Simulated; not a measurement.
# Structure of AuSb₂

AuSb₂ (space group Fm3̄m, No. 225); a = 6.881 Å. Cell and atoms were relaxed with PBE.

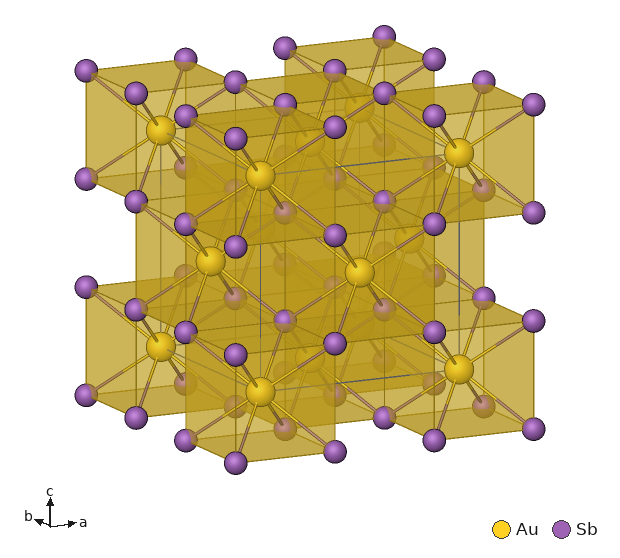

The Au atoms sit inside the shaded polyhedra. The frame is the conventional cell. Atoms beyond the cell are drawn where they complete the neighbours of those inside.

Each Au has eight Sb neighbours, 2.98 Å away, at the corners of a regular cube. The AuSb₈ cubes share edges with one another. Each Sb is bound to four Au. Taken together, the bonds run through the whole crystal in three dimensions.

The conventional cell holds 4 formula units in 325.8 Å³, which makes a density of 8.98 g/cm³.

Measured cost: 7.2 s on 4 threads of Arm Neoverse V1, shared host (cell relaxation, PBE, Sb2Au, 3 atoms, k-mesh 10×10×10, cutoff 420 eV).
